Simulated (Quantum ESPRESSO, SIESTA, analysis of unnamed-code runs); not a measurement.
# Levels of V_O (site 2) in ZrO2 (P2_1/c), rung by rung (SIESTA), part 2 of 3

Question: at which Fermi levels does V_O (site 2) in ZrO2 (P2_1/c) change its charge, and how much of the answer depends on the basis and the k-points? The model is a cell of 96 host atoms with 1 O taken out.

SIESTA 5.4.2; SIESTA numerical-orbital DFT, PBEsol, DZP basis, PseudoDojo 0.4.1 potentials converted to PSML; charged supercells in a uniform background, point-charge correction with alignment at far sites.

So far. Step 4 (Band edges): The gap at this level is 3.29 eV.

## 5. Relaxing each charge state

Level of this step: SIESTA numerical-orbital DFT, PBEsol, DZP basis, PseudoDojo 0.4.1 potentials converted to PSML; relaxation of all atoms of a defect supercell at fixed charge in a uniform background (SIESTA).

Each state starts from the atoms near the defect displaced at random, so that no symmetry of the ideal site is imposed. An odd electron count needs spin polarisation, and the total moment is held fixed to keep the state apart from its neighbours in spin. Basis functions without a nucleus stand at the vacant site, for electrons that may collect there. Charge −1 is shown in full.

defect.fdf reads:

```
SystemName                      Zr32O63
SystemLabel                     defect
NumberOfSpecies                 3
NumberOfAtoms                   96
%block ChemicalSpeciesLabel
  1   40 Zr
  2    8 O
  3   -8 O_ghost
%endblock ChemicalSpeciesLabel
LatticeConstant                 1.0 Ang
%block LatticeVectors
    10.318322000    -0.000002000     0.001048000
    -0.000002000    10.502016000     0.000004000
    -1.748416000     0.000004000    10.455782000
%endblock LatticeVectors
AtomicCoordinatesFormat         Fractional
%block AtomicCoordinatesAndAtomicSpecies
     0.359852922     0.481219956     0.398754851  1
     0.361051068     0.271246601     0.145079109  1
     0.138948738     0.228753494     0.354920891  1
     0.138948493     0.021246764     0.104920827  1
[... 1 atom line left out ...]
     0.037384598     0.172593282     0.167273106  2
[... 4 atom lines left out ...]
     0.464091549     0.327362694     0.337462015  2
     0.462615115     0.422593109     0.082726810  2
     0.361050683     0.478754474     0.895079460  1
[... 1 atom line left out ...]
     0.138948738     0.228753494     0.854920891  1
[... 3 atom lines left out ...]
     0.276198255     0.129011565     0.508659422  2
[... 4 atom lines left out ...]
     0.466298848     0.425596317     0.584259905  2
     0.361050683     0.978754474     0.395079460  1
[... 4 atom lines left out ...]
     0.037384598     0.672593282     0.167273106  2
[... 10 atom lines left out ...]
     0.037384481     0.577407367     0.917273095  2
[... 1 atom line left out ...]
     0.276198255     0.629011565     0.508659422  2
[... 6 atom lines left out ...]
     0.860107026     0.268935622     0.140904830  1
     0.639972890     0.233406330     0.354904822  1
     0.638948493     0.021246764     0.104920827  1
[... 1 atom line left out ...]
     0.541117115     0.171881849     0.164887133  2
     0.776198255     0.129011565     0.008659422  2
[... 1 atom line left out ...]
     0.776303840     0.121173344     0.253964419  2
     0.961621022     0.327454926     0.337185999  2
     0.962615115     0.422593109     0.082726810  2
[... 1 atom line left out ...]
     0.864286379     0.274370147     0.643859340  1
     0.637159674     0.229926333     0.858870124  1
     0.643111458     0.019059792     0.604331943  1
     0.537384481     0.077407367     0.917273095  2
[... 1 atom line left out ...]
     0.778988363     0.125534906     0.507315817  2
     0.724539592     0.383205074     0.743576904  2
     0.780365259     0.121631167     0.761743828  2
     0.723801471     0.370988721     0.991340674  2
     0.958105516     0.325525826     0.832169335  2
     0.958357047     0.421143553     0.580180022  2
     0.861050683     0.978754474     0.395079460  1
     0.861051068     0.771246601     0.145079109  1
[... 1 atom line left out ...]
     0.640991107     0.520857215     0.109520723  1
     0.537281300     0.582164843     0.417408255  2
     0.537384598     0.672593282     0.167273106  2
     0.776198255     0.629011565     0.008659422  2
[... 2 atom lines left out ...]
     0.723801471     0.870988721     0.491340674  2
     0.962615289     0.827407194     0.332726798  2
[... 3 atom lines left out ...]
     0.638948738     0.728753494     0.854920891  1
[... 1 atom line left out ...]
     0.537384481     0.577407367     0.917273095  2
[... 1 atom line left out ...]
     0.777453711     0.627528907     0.513177760  2
     0.723801480     0.879011561     0.741340718  2
[... 1 atom line left out ...]
     0.723801471     0.870988721     0.991340674  2
[... 2 atom lines left out ...]
     0.723801471     0.370988721     0.491340674  3
%endblock AtomicCoordinatesAndAtomicSpecies
%block kgrid.MonkhorstPack
    1   0   0  0.25
    0   1   0  0.25
    0   0   1  0.25
%endblock kgrid.MonkhorstPack
XC.Functional                   GGA
XC.Authors                      PBEsol
PAO.BasisSize                   DZP
PAO.EnergyShift                 0.005 Ry
Mesh.Cutoff                     300 Ry
NetCharge                       -1.0
Spin                            polarized
%block DM.InitSpin
    49   0.200
    51   0.200
    61   0.200
    71   0.200
    87   0.200
%endblock DM.InitSpin
Spin.Fix                        true
Spin.Total                      1.0
OccupationFunction              FD
ElectronicTemperature           0.01 eV
MaxSCFIterations                150
SCF.MustConverge                true
SCF.Mixer.Method                Pulay
SCF.Mixer.Weight                0.1
SCF.Mixer.History               10
SCF.DM.Tolerance                3.0e-4
SCF.H.Tolerance                 3.0e-3 eV
WriteForces                     true
Charge.Mulliken                 end
SaveRho                         true
SaveElectrostaticPotential      true
Charge.Hirshfeld                end
Charge.Voronoi                  end
MD.TypeOfRun                    Broyden
MD.Steps                        90
MD.MaxForceTol                  0.04 eV/Ang
MD.MaxDispl                     0.15 Ang
WriteCoorStep                   true
AtomCoorFormatOut               Fractional
%block Geometry.Constraints
  atom [96]
%endblock Geometry.Constraints
```

Command:

```console
$ OMP_NUM_THREADS=1 siesta defect.fdf > defect.out
```

The program printed:

```text
Version         : 5.4.2

                           ***********************
                           *  WELCOME TO SIESTA  *
                           ***********************

[...]
reinit: Reading from file defect.fdf

reinit: -----------------------------------------------------------------------
reinit: System Name: Zr32O63
reinit: -----------------------------------------------------------------------
reinit: System Label: defect
reinit: -----------------------------------------------------------------------

[...]
initatom: Reading input for the pseudopotentials and atomic orbitals ----------
Species number:   1 Atomic number:   40 Label: Zr
Species number:   2 Atomic number:    8 Label: O
Species number:   3 Atomic number:   -8 Label: O_ghost (floating PAOs)

[... pseudopotential checks and orbital generation ...]

prinput: Basis input

PAO.BasisType split

%block ChemicalSpeciesLabel
    1   40 Zr                      # Species index, atomic number, species label
    2    8 O                       # Species index, atomic number, species label
    3   -8 O_ghost                 # Species index, atomic number, species label
%endblock ChemicalSpeciesLabel

%block PAO.Basis                 # Define Basis set
# WARNING: This information might be incomplete!
Zr                    5                    # Species label, number of l-shells
 n=4   0   1                         # n, l, Nzeta
   3.360
   1.000
 n=5   0   2                         # n, l, Nzeta
   8.496      6.198
   1.000      1.000
 n=4   1   1                         # n, l, Nzeta
   3.882
   1.000
 n=5   1   1                         # n, l, Nzeta
   8.496
   1.000
 n=4   2   2                         # n, l, Nzeta
   6.844      4.603
   1.000      1.000
O                     2                    # Species label, number of l-shells
 n=2   0   2                         # n, l, Nzeta
   3.812      2.360
   1.000      1.000
 n=2   1   2 P   1                   # n, l, Nzeta, Polarization, NzetaPol
   4.715      2.899
   1.000      1.000
O_ghost               2                    # Species label, number of l-shells
 n=2   0   2                         # n, l, Nzeta
   3.812      2.360
   1.000      1.000
 n=2   1   2 P   1                   # n, l, Nzeta, Polarization, NzetaPol
[...]
%endblock PAO.Basis

prinput: ----------------------------------------------------------------------

coor:   Atomic-coordinates input format  =     Fractional

[...]
siesta: System type = bulk

initatomlists: Number of atoms, orbitals, and projectors:     96  1440  1395

[... echo of the settings ...]

siesta: k-grid: Number of k-points = 1
siesta: k-points from Monkhorst-Pack grid
siesta: k-cutoff (effective) =     5.159 Ang
siesta: k-point supercell and displacements
siesta: k-grid:     1     0     0      0.250
siesta: k-grid:     0     1     0      0.250
siesta: k-grid:     0     0     1      0.250

diag: Algorithm                                     = D&C
diag: Absolute tolerance                            =  0.100E-15
diag: Orthogonalization factor                      =  0.100E-05

superc: Internal auxiliary supercell:     3 x     3 x     3  =      27
superc: Number of atoms, orbitals, and projectors:   2592  38880  37665

siesta: Constraint (1): pos
  [ 96 ]

                     ====================================
                        Begin Broyden opt. move =      0
                     ====================================

[...]
superc: Internal auxiliary supercell:     3 x     3 x     3  =      27
superc: Number of atoms, orbitals, and projectors:   2592  38880  37665

outcell: Unit cell vectors (Ang):
       10.318322   -0.000002    0.001048
       -0.000002   10.502016    0.000004
       -1.748416    0.000004   10.455782

outcell: Cell vector modules (Ang)   :   10.318322   10.502016   10.600959
outcell: Cell angles (23,13,12) (deg):     90.0000     99.4873     90.0000
outcell: Cell volume (Ang**3)        :   1133.0411
[...]
Initializing Density Matrix...

[...]
DM filled with atomic data (user-defined):
Note: For starting DM, Qtot, Tr[D*S] =        763.00000000        762.00000000

InitMesh: MESH = 108 x 120 x 120 = 1555200
InitMesh: Mesh cutoff (required, used) =   300.000   311.239 Ry

[...]
iscf     Eharris(eV)        E_KS(eV)     FreeEng(eV)     dDmax     Ef_up Ef_dn(eV) dHmax(eV)
   scf:    1   -71738.658920   -72286.005768   -72286.005870  0.878929 -3.736748 -5.152471 11.704318
[...]
scf:    2   -61694.147061   -69024.010029   -69024.017624  0.765910 -4.776635 -4.822572 66.102408
[...]
scf:    3   -72532.687625   -72442.963514   -72442.963573  0.787293 -4.057090 -5.390305  5.674853
[...]
scf:    4   -72490.386159   -72473.744730   -72473.744855  0.041089 -4.184616 -5.380851  2.325309
[...]
scf:    5   -72475.379665   -72474.624112   -72474.624313  0.023929 -4.187784 -5.313077  1.655137
[...]
scf:    6   -72476.340431   -72475.583791   -72475.583983  0.006951 -4.222636 -5.328915  1.305852
[...]
scf:    7   -72476.292527   -72476.245377   -72476.245833  0.036859 -4.376589 -5.314475  0.959504
[...]
scf:    8   -72476.480539   -72476.387592   -72476.387905  0.006846 -4.395065 -5.370833  0.427934
[...]
scf:    3   -72477.132165   -72477.127954   -72477.128149  0.018682 -4.391784 -5.334504  0.008135
[...]
scf:    4   -72477.128018   -72477.127993   -72477.128188  0.000094 -4.391830 -5.334566  0.003246
[...]
scf:    5   -72477.128010   -72477.128002   -72477.128196  0.000080 -4.391842 -5.334565  0.003210
[...]
scf:    6   -72477.128014   -72477.128008   -72477.128203  0.000067 -4.391848 -5.334608  0.002187
     spin moment: {S} , |S| = {        0.0        0.0    1.00000 }     1.00000

SCF Convergence by DM+H criterion
[...]
SCF cycle converged after 6 iterations

[...]
siesta: E_KS(eV) =           -72477.1280

siesta: Atomic forces (eV/Ang):
     1   -0.004036   -0.002256   -0.004288
     2    0.006332   -0.000925   -0.001535
     3   -0.003623   -0.001747   -0.005115
     4    0.001151   -0.000674    0.001185
     5   -0.002164   -0.004343   -0.001380
     6    0.002622    0.009619   -0.007499
     7    0.003959   -0.002369   -0.001790
     8    0.004299   -0.000933   -0.003803
     9    0.000487   -0.003230   -0.007775
    10   -0.001791   -0.006262    0.005427
[...]
92   -0.006742   -0.009524    0.000530
    93    0.004001    0.000707    0.002953
    94   -0.014433   -0.004573    0.013949
    95   -0.015103    0.016968    0.012529
    96   -0.003346    0.000298    0.000433
   Tot   -0.007292   -0.013976    0.004863
   Max    0.032276
   Res    0.008768    sqrt( Sum f_i^2 / 3N )
   Max    0.032276    constrained

Stress tensor Voigt[x,y,z,yz,xz,xy] (kbar):        4.26        4.10        6.89       -1.44        2.43        1.69
[...]
outcoor: Relaxed atomic coordinates (fractional):
    0.36078707    0.47829916    0.39543902   1       1  Zr
    0.36249497    0.27122133    0.14599655   1       2  Zr
    0.13917785    0.22869158    0.35504661   1       3  Zr
    0.13915694    0.02120190    0.10532020   1       4  Zr
    0.03821015    0.07609758    0.41698441   2       5  O
    0.03760631    0.17270830    0.16667725   2       6  O
    0.27658616    0.12887378    0.00902277   2       7  O
    0.22425712    0.37888913    0.24157941   2       8  O
    0.27698446    0.12111640    0.25893525   2       9  O
    0.22322482    0.37108484    0.49220190   2      10  O
    0.46369960    0.32789750    0.33394649   2      11  O
    0.46239168    0.42375615    0.08356639   2      12  O
    0.36086381    0.47875932    0.89540055   1      13  Zr
    0.36045654    0.27165725    0.64557856   1      14  Zr
    0.13860317    0.22893261    0.85546735   1      15  Zr
    0.13920381    0.02155419    0.60515971   1      16  Zr
    0.03813279    0.07611038    0.91676484   2      17  O
    0.03934727    0.17353140    0.66671046   2      18  O
[...]
0.36176971    0.97901247    0.39544050   1      25  Zr
    0.36075097    0.77148617    0.14546784   1      26  Zr
[...]
0.63936639    0.52169862    0.10594449   1      75  Zr
[...]
0.86087899    0.97861080    0.89500518   1      84  Zr
    0.86053610    0.77129220    0.64499231   1      85  Zr
    0.63902389    0.72891295    0.85565898   1      86  Zr
    0.63882506    0.52189300    0.60574144   1      87  Zr
[...]
0.72377466    0.87866131    0.74150019   2      91  O
    0.77622854    0.62099548    0.75947335   2      92  O
    0.72352312    0.87101856    0.99163383   2      93  O
    0.96247097    0.82688820    0.83290334   2      94  O
    0.96196079    0.92360940    0.58329250   2      95  O
    0.72380147    0.37098872    0.49134067   3      96  O_ghost

[...]
siesta: Final energy (eV):
siesta:  Band Struct. =  -16969.682148
siesta:       Kinetic =   31526.931946
siesta:       Hartree =   13196.262130
[...]
siesta:         Exch. =  -14582.533312
siesta:         Corr. =   -1200.766645
[...]
siesta:   Exch.-corr. =  -15783.299957
siesta:  Ion-electron =  -59653.288652
siesta:       Ion-ion =  -41763.733475
[...]
siesta:         Total =  -72477.128008
siesta:      Fermi_up =      -4.391848
siesta:      Fermi_dn =      -5.334608

siesta: Stress tensor (static) (eV/Ang**3):
siesta:     0.002658    0.001054    0.001515
siesta:     0.001054    0.002559   -0.000901
siesta:     0.001514   -0.000900    0.004298

siesta: Cell volume =       1133.041059 Ang**3

siesta: Pressure (static):
siesta:                Solid            Molecule  Units
siesta:          -0.00003454         -0.00003467  Ry/Bohr**3
siesta:          -0.00317168         -0.00318312  eV/Ang**3
siesta:          -5.08158760         -5.09991415  kBar

[...]
mulliken: Qtot =      382.000

[...]
mulliken: Qtot =      381.000

Mulliken Atomic Populations:
Atom #   charge [q] valence [e]      Sz [e]  Species
     1     1.491770   10.508230    0.037297  Zr
     2     1.498507   10.501493    0.023639  Zr
     3     1.493496   10.506504    0.046280  Zr
     4     1.499205   10.500795    0.021969  Zr
     5    -0.710832    6.710832   -0.000597  O
     6    -0.708522    6.708522   -0.002153  O
     7    -0.818395    6.818395    0.000896  O
     8    -0.819373    6.819373   -0.000535  O
     9    -0.819778    6.819778   -0.000272  O
    10    -0.819512    6.819512    0.001141  O
    11    -0.708193    6.708193   -0.002450  O
    12    -0.710535    6.710535   -0.001603  O
    13     1.502443   10.497557    0.012574  Zr
    14     1.497999   10.502001    0.033235  Zr
    15     1.501619   10.498381    0.014616  Zr
    16     1.496718   10.503282    0.016083  Zr
    17    -0.711578    6.711578   -0.000983  O
    18    -0.711190    6.711190   -0.001070  O
[...]
25     1.501132   10.498868    0.014720  Zr
    26     1.500786   10.499214    0.021175  Zr
[...]
75     1.497839   10.502161    0.028405  Zr
[...]
84     1.501420   10.498580    0.017815  Zr
    85     1.500908   10.499092    0.016731  Zr
    86     1.501583   10.498417    0.011168  Zr
    87     1.308751   10.691249    0.052308  Zr
[...]
91    -0.818170    6.818170   -0.000764  O
    92    -0.819369    6.819369   -0.001159  O
    93    -0.818560    6.818560    0.000756  O
    94    -0.710692    6.710692   -0.000393  O
    95    -0.712345    6.712345   -0.000979  O
    96     5.917888    0.082112   -0.000038  O_ghost
 Total     5.000000                1.000000

[...]
Job completed
```

The steps and moves of this run count from the displaced start.

Relaxation path:

| step | energy less that of the first step (eV) | largest force (eV/Å) |
| --- | --- | --- |
| 0 | 0.0000 | 1.7379 |
| 1 | -0.4515 | 0.7114 |
| 2 | -0.5960 | 0.4705 |
| 3 | -0.6515 | 0.2850 |
| 4 | -0.6766 | 0.1505 |
| 5 | -0.6888 | 0.0983 |
| 6 | -0.6945 | 0.0723 |
| 7 | -0.6986 | 0.0561 |
| 8 | -0.7015 | 0.0427 |

The atoms that moved most (Å):

| atom | dx | dy | dz | length |
| --- | --- | --- | --- | --- |
| O67 | 0.003 | -0.057 | -0.075 | 0.094 |
| O66 | -0.044 | 0.060 | 0.009 | 0.075 |
| Zr63 | -0.050 | 0.036 | 0.010 | 0.062 |
| O58 | 0.030 | -0.010 | -0.051 | 0.060 |
| Zr50 | 0.004 | 0.023 | 0.055 | 0.060 |
| Zr87 | -0.025 | 0.049 | 0.023 | 0.060 |
| O76 | 0.007 | -0.058 | 0.001 | 0.058 |
| O92 | 0.013 | 0.032 | 0.044 | 0.056 |

The atoms nearest to the centre after the run:

| atom | distance (Å) |
| --- | --- |
| Zr51 | 2.134 |
| Zr49 | 2.150 |
| Zr61 | 2.221 |
| Zr87 | 2.259 |
| O71 | 2.531 |
| O66 | 2.573 |
| O67 | 2.599 |
| O56 | 2.610 |

Energies on the run's own zero. States near gap, by row:

| spin | k | band | energy (eV) | filled by count |
| --- | --- | --- | --- | --- |
| up | 0 | 378 | -8.073 | 1 |
| up | 0 | 379 | -7.936 | 1 |
| up | 0 | 380 | -7.913 | 1 |
| up | 0 | 381 | -5.7 | 1 |
| up | 0 | 382 | -4.459 | 1 |
| up | 0 | 383 | -4.325 | 0 |
| up | 0 | 384 | -4.169 | 0 |
| up | 0 | 385 | -4.08 | 0 |
| up | 0 | 386 | -4.029 | 0 |
| down | 0 | 377 | -8.176 | 1 |
| down | 0 | 378 | -8.073 | 1 |
| down | 0 | 379 | -7.936 | 1 |
| down | 0 | 380 | -7.913 | 1 |
| down | 0 | 381 | -5.628 | 1 |
| down | 0 | 382 | -4.388 | 0 |
| down | 0 | 383 | -4.282 | 0 |
| down | 0 | 384 | -4.096 | 0 |
| down | 0 | 385 | -4.054 | 0 |

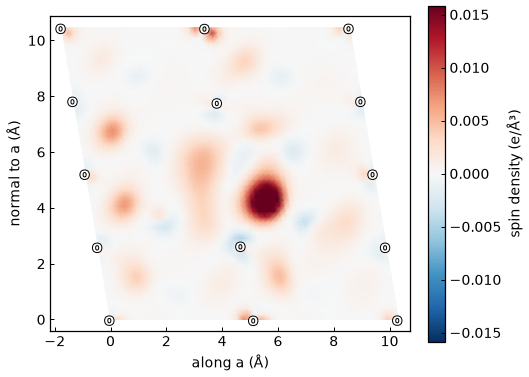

Spin density in the ac plane at fractional y = 0.371, through the centre, with atoms of O within 0.45 Å of it.

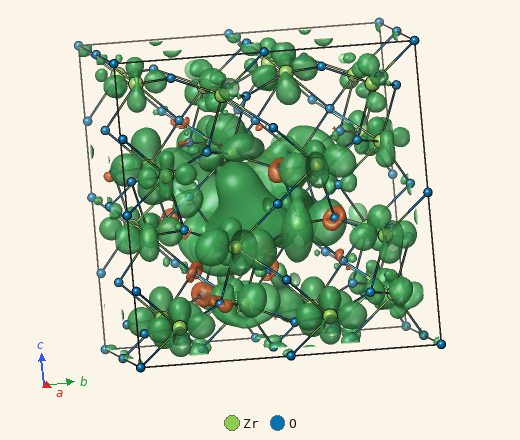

Surfaces of spin density = ±0.0029 e/Å³, which hold about 50 % of the integral of its size. The two colours are the two signs. Bonds to atoms that aren't drawn are left out.

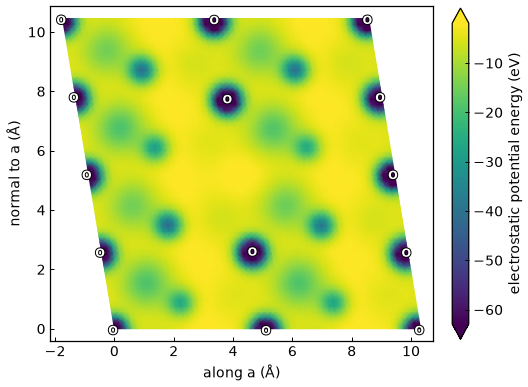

Electrostatic potential energy in the ac plane at fractional y = 0.371, through the centre, with atoms of O within 0.45 Å of it. With pseudopotentials it is smooth inside the atoms' cores, unlike the true potential.

The states that were run, at one point at (¼, ¼, ¼), on 1 MPI rank of Arm Neoverse V2, shared host:

| charge | moment (μB) | outcome | structures computed | largest displacement of a host atom from its site (Å) | lowest empty less highest filled level (eV) |
| --- | --- | --- | --- | --- | --- |
| 0 | 0 | converged | 10 | 0.07 | 1.23 |
| +2 | 0 | converged | 12 | 0.28 | 2.97 |
| −1 | 1 | converged | 9 | 0.06 | 0.07 |
| +1 | 1 | converged | 11 | 0.13 | 0.87 |

Against the host's sites the lattice moves most at charge +2 (0.28 Å); the smallest move among the states is 0.06 Å.

(Continued in part 3 of 3.)

[Logs are printed without paths, hosts, clocks, repeated set-up lines and the standing remarks that a program may print on its own settings, such as how far it seeks lower states.]

[Hosts, paths, dates, database ids (printed as entryN), source tags and the programs' standing remarks are cut or masked in the printed files.]

[For some hosts the program warned that the k-mesh of the response run may be too coarse for force constants and the static dielectric constant; such warnings are not shown here.]

[Charge tables in the logs are Mulliken or Hirshfeld populations, whose sizes and signs can differ; where basis functions stand at a vacancy, SIESTA counts their charge against the missing atom's valence.]

[In relaxation paths of CP2K, step 0 can be the structure after the first move, since the trajectory file begins there, and the last row can be the final structure solved once more.]

[This study's Quantum ESPRESSO runs used version 7.5.]
